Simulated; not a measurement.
# Run report: CsNbN₂, single-point calculation

The run: single-point calculation of CsNbN₂ (8 atoms in the cell). Method and program: DFT, r2SCAN, plane waves, PAW, no spin polarisation.

The structure derives from a Materials Project entry. The geometry comes from this level: r2SCAN. It belongs to a series of runs on one base structure; here: volume +6%. Figures and captions count atoms from 1; the log counts them from 0 in places.

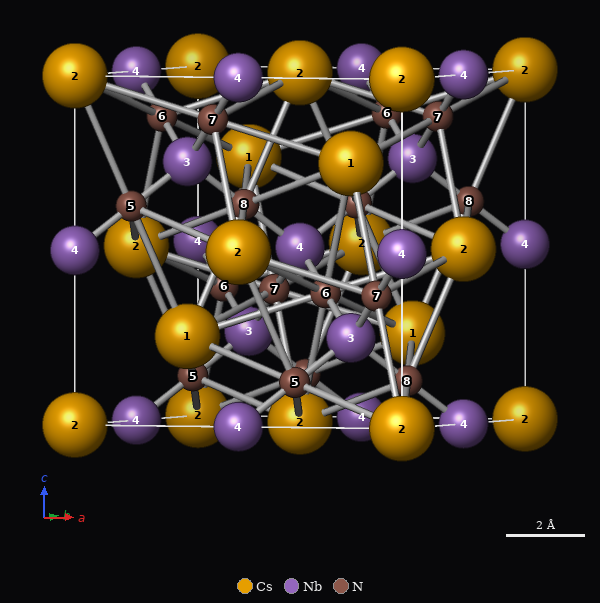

Figure 1. The structure (ball-and-stick view of the cell 4 times as large as that of the calculation, set on its symmetry axes, seen at an oblique angle; atoms are numbered from 1 in the order of the input). An atom can appear more than once, as a periodic image.

Summary:

```tsv
quantity	value
outcome	converged
space group (tolerance 0.01 Å)	Fd-3m (227)
electrons treated	64
free energy	−22046.1992 eV
Fermi energy	6.697 eV
gap on the k-point mesh	1.83 eV
pressure	−5.36 GPa
largest force (length of the vector)	under 0.001 eV/Å
hardware	2 threads of Arm Neoverse V1, 24 GiB of memory available, shared host
wall time	6.1 s (CPU time 12 s)
peak memory	0.96 GiB
```

Notes:

The cell is under a tension of 5.4 GPa at this level, so it is not at its equilibrium volume.

The input:
```yaml
crystal:
  lattice:
    - [0.0, 4.5343529181, 4.5343529181]
    - [4.5343529181, 0.0, 4.5343529181]
    - [4.5343529181, 4.5343529181, 0.0]
  atoms:
    - { symbol: Cs, position: [0.25, 0.25, 0.25] }
    - { symbol: Cs, position: [0.0, 0.0, 0.0] }
    - { symbol: Nb, position: [0.75, 0.75, 0.75] }
    - { symbol: Nb, position: [0.5, 0.5, 0.5] }
    - { symbol: "N", position: [0.625, 0.625, 0.625] }
    - { symbol: "N", position: [0.125, 0.625, 0.625] }
    - { symbol: "N", position: [0.625, 0.125, 0.625] }
    - { symbol: "N", position: [0.625, 0.625, 0.125] }
kpoints:
  mp_grid: { grid: [4, 4, 4] }
hamiltonian:
  xc: r2scan
scf:
  occupations: { method: fixed }
  n_extra_bands: 6
output:
  forces: true
  stress: true
  eigenvalues: true
```

Run as:
```bash
dft run input.yaml --threads 2 --pin off --max-ram 3686MiB --backend cpu --events-out ev --progress --plain --runs-dir out
```

Log:
```
scf.n_extra_bands = 6 over 32 filled bands (N_el = 64.0): the run solves 38 bands
Engine: dft, aarch64-unknown-linux-gnu
Pseudopotentials: kind: paw
Pseudopotential: Cs, paw, valence charge 9, recommended cutoff 500 eV (meta_gga), Cs.paw
Pseudopotential: Nb, paw, valence charge 13, recommended cutoff 500 eV (meta_gga), Nb.paw
Pseudopotential: N, paw, valence charge 5, recommended cutoff 500 eV (meta_gga), N.paw
Functional definition: r2SCAN
  parameter k0 = 0.174
  parameter k1 = 0.065
  parameter a1 = 4.9479
  exchange = r2scan_x(k0 = k0, k1 = k1, a1 = a1)
  correlation = r2scan_c
Crystal: 8 atoms, lattice volume = 186.456 Å³
Basis set: ecut = 500 eV, 4693 PW (Γ), exchange–correlation on 192×192×192 points (64 copies of the dense FFT grid, shifted against one another)
Bands: 38, of which v1, the nominal top of the filled ones, is band 32 counted from 1 (31 counted from 0)
Symmetry: 48 space group operations
Space group: Fd-3m (ITA 227), of the structure as read, at distance tolerance 5.7e-5 Å
k-points: 8 of 64
Non-local potential: Cs, projectors of the file, l = 0: 3, l = 1: 2, l = 2: 2, l = 3: 2
Non-local potential: Nb, projectors of the file, l = 0: 3, l = 1: 2, l = 2: 2, l = 3: 1
Non-local potential: N, projectors of the file, l = 0: 2, l = 1: 2, l = 2: 1
PAW form: soft (Blöchl's): semilocal exchange-correlation on the pseudo side does not see the compensation charge
PAW frozen core: Cs, regenerated for the run's functional (the file was generated under x = pbe(κ = 0.804, μ = 0.2195149727645171), c = pbe(β = 0.06672455060314922))
PAW frozen core: Nb, regenerated for the run's functional (the file was generated under x = pbe(κ = 0.804, μ = 0.2195149727645171), c = pbe(β = 0.06672455060314922))
PAW frozen core: N, regenerated for the run's functional (the file was generated under x = pbe(κ = 0.804, μ = 0.2195149727645171), c = pbe(β = 0.06672455060314922))
PAW one-centre angular grid: Cs, 302 points (default); XC on 160 Gauss nodes
PAW one-centre angular grid: Nb, 590 points (default); XC on 160 Gauss nodes
PAW one-centre angular grid: N, 302 points (default); XC on 160 Gauss nodes
Initial density: superposition of atomic densities (neutral atoms: chi_scale 0, normalization atom), corrected by the library's trained network
Initial wavefunctions: pseudopotential atomic-orbital guess
Functional: x = r2scan, c = r2scan; τ floored in thin density (d = 2e-4 eV/Å³)
SCF iter   1: F=—  HF=-22046.264663 eV  |F-HF|=—  |Δ(HF+E_count)|=         —  Δρ=1.35e-2  dr2=5.23e-1  dr2_τ=4.75e-1  ethr=1.77e-3  ⟨swp⟩=5.1  Hψ=1181  notcnv=0  defer=30
preconditioner: auto → Resta (q_TF=auto, 2.283 Å⁻¹)  ε∞=4.3  [insulator: Δε(μ)=2.170 eV  Ē_g=9.887 eV  n_scr=26 (ndim 8)  ℏωp=18.0 eV  f_vac=0.000  ε∞_Penn≈4.3]
SCF iter   2: F=—  HF=-22046.212496 eV  |F-HF|=—  |Δ(HF+E_count)|=   5.22e-2  Δρ=7.36e-3  dr2=6.59e-2  dr2_τ=3.94e-2  ethr=8.17e-4  ⟨swp⟩=2.1  Hψ=562  notcnv=0  defer=31
SCF iter   3: F=—  HF=-22046.202343 eV  |F-HF|=—  |Δ(HF+E_count)|=   1.02e-2  Δρ=2.78e-3  dr2=1.27e-2  dr2_τ=7.56e-4  ethr=1.03e-4  ⟨swp⟩=2.0  Hψ=483  notcnv=0  defer=32
SCF iter   4: F=—  HF=-22046.199456 eV  |F-HF|=—  |Δ(HF+E_count)|=   2.89e-3  Δρ=6.40e-4  dr2=9.05e-4  dr2_τ=5.05e-5  ethr=1.98e-5  ⟨swp⟩=2.0  Hψ=457  notcnv=0  defer=32
SCF iter   5: F=—  HF=-22046.199367 eV  |F-HF|=—  |Δ(HF+E_count)|=   8.89e-5  Δρ=1.27e-4  dr2=5.32e-5  dr2_τ=1.71e-6  ethr=1.41e-6  ⟨swp⟩=2.0  Hψ=482  notcnv=0  defer=31
SCF iter   6: F=—  HF=-22046.199240 eV  |F-HF|=—  |Δ(HF+E_count)|=   1.27e-4  Δρ=4.69e-5  dr2=5.77e-6  dr2_τ=6.51e-7  ethr=8.32e-8  ⟨swp⟩=2.0  Hψ=494  notcnv=0  defer=27
SCF iter   7: F=-22046.199240 eV  HF=-22046.199240 eV  |F-HF|=2.49e-8  |Δ(HF+E_count)|=   1.08e-7  Δρ=5.62e-6  dr2=6.65e-8  dr2_τ=7.19e-9  ethr=1.56e-10  ⟨swp⟩=13.2  Hψ=1946  notcnv=0
SCF 1 converged in 7 iterations: F = -22046.199240 eV  dr2 = 6.65e-8
  greatest PAW one-centre occupation: 1.001 electrons in one spin orbital (limit 2), on the Nb atom at site 3 (counted from 0), in its partial waves of l = 0
```

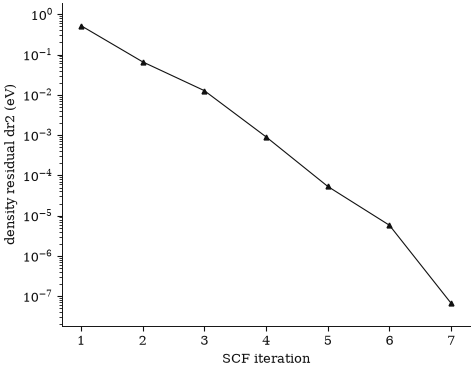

Figure 2. Convergence of the self-consistent field: density residual dr2 against the SCF iteration. The residual falls at every step.

```
SCF converged after 7 iterations
Free energy (F): -22046.199240 eV
Harris-Foulkes:  -22046.199240 eV  (|F-HF|=2.49e-8)
Internal energy: -22046.199240 eV  (E = F + TS)
E sigma→0 (E₀):  -22046.199240 eV
Fermi energy:    6.696810 eV
--- Per-component energies (eV) ---
  E_band       = -533.406204
  E_kinetic    = 1582.315081
  E_local      = -4477.444813  (includes V_loc(G=0)·N_el)
  E_nonlocal   = 471.142258
  E_hartree    = 1620.265328
  E_xc         = -900.779672
  E_vxc        = -1084.490711  (∫ρ·V_xc dr)
  E_paw        = -16878.129831  (= ΣΔE_a)
  E_vpaw       = -328.827912  (= ΣTr[D̂ρ^β])
  E_aug_tail   = 0.000080  (compensation charges beyond the density's cutoff)
  E_vtau       = 63.363886  (kinetic-family band-sum trace: ∫τ·v_τ [+ j·A + Jᵃ·Aᵃ] dr)
  E_ewald      = -3463.164310
  E_core_change = -0.403361  (= ΣΔE_core)
  E_smearing   = -0.000000  (= −TS)
  E_closure    = 0.000000  (closes the sum)
  Σ components = -22046.199240   (vs F -22046.199240, Δ=0.00e0)
--- Forces (eV/Å), atoms counted from 1 ---
  atom   1  Cs     0.00000000    -0.00000000     0.00000000
  atom   2  Cs    -0.00000000    -0.00000000    -0.00000000
  atom   3  Nb    -0.00000000     0.00000000    -0.00000000
  atom   4  Nb     0.00000000     0.00000000     0.00000000
  atom   5  N      0.00000000    -0.00000000     0.00000000
  atom   6  N      0.00000000    -0.00000000    -0.00000000
  atom   7  N      0.00000000    -0.00000000    -0.00000000
  atom   8  N      0.00000000    -0.00000000     0.00000000
  max |Σ_I F_I| component: 5.78e-18 eV/Å
--- Stress (GPa, compression-positive) ---
       -5.357729      -0.000000       0.000000
        0.000000      -5.357729       0.000000
       -0.000000       0.000000      -5.357729
  P = ⅓ Tr σ = -5.3577 GPa (-53.577 kbar)
--- Band table (eV; the first three rows and the last of 8) ---
  k-point 0: bands = ["-49.5352", "-49.5307", "-25.0396", "-25.0396", "-25.0396", "-24.9691", "-24.9691", "-24.9691", "-15.9448", "-15.7067", "-6.8271", "-6.0922", "-6.0922", "-6.0922", "-2.5853", "-2.5853", "-2.5853", "-2.0873", "-2.0873", "-2.0873", "3.0313", "3.0313", "3.0313", "3.2556", "3.2556", "3.7377", "5.4214", "5.4214", "5.4214", "6.6849", "6.6849", "6.6849", "8.5228", "8.5228", "9.3939", "9.3939", "9.3939", "9.7627"]
  k-point 1: bands = ["-49.5347", "-49.5312", "-25.0414", "-25.0414", "-25.0349", "-24.9740", "-24.9672", "-24.9672", "-15.9196", "-15.7319", "-6.7734", "-6.1744", "-6.0911", "-6.0911", "-2.6444", "-2.6444", "-2.5824", "-2.0316", "-2.0316", "-2.0217", "3.0737", "3.0737", "3.1052", "3.5020", "3.5020", "3.6746", "5.0228", "5.1785", "5.1785", "6.0777", "6.0777", "6.6909", "8.8953", "8.8953", "10.1107", "10.1107", "10.1995", "10.5576"]
  k-point 2: bands = ["-49.5341", "-49.5318", "-25.0432", "-25.0432", "-25.0294", "-24.9797", "-24.9655", "-24.9655", "-15.8847", "-15.7669", "-6.6967", "-6.2817", "-6.0900", "-6.0900", "-2.6959", "-2.6959", "-2.5079", "-2.0389", "-1.9828", "-1.9828", "3.1057", "3.1057", "3.3110", "3.4930", "3.9933", "3.9933", "4.5779", "4.5779", "4.7446", "5.8039", "5.8039", "6.6968", "9.0085", "9.0085", "10.6536", "11.4545", "11.4854", "11.4854"]
  k-point 7: bands = ["-49.5329", "-49.5329", "-25.0468", "-25.0468", "-25.0046", "-25.0046", "-24.9619", "-24.9619", "-15.8259", "-15.8259", "-6.4967", "-6.4967", "-6.0932", "-6.0932", "-2.7118", "-2.7118", "-2.3388", "-2.3388", "-1.8831", "-1.8831", "3.2399", "3.2399", "3.3889", "3.3889", "4.0438", "4.0438", "4.4026", "4.4026", "5.2244", "5.2244", "5.9128", "5.9128", "10.0096", "10.0096", "10.8204", "10.8204", "11.1633", "11.1633"]
```

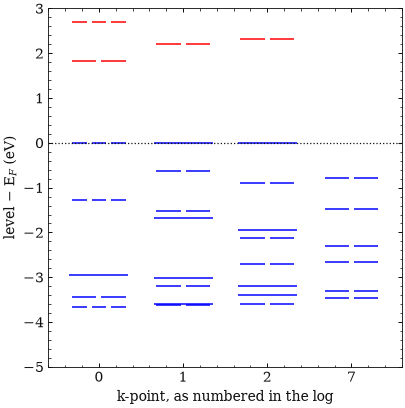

Figure 3. Kohn–Sham levels near the Fermi level (dotted) at the few k-points that the log prints; levels within 0.02 eV of each other stand side by side. Among these points the highest filled and lowest empty levels are 1.83 eV apart, which is the gap on the mesh.
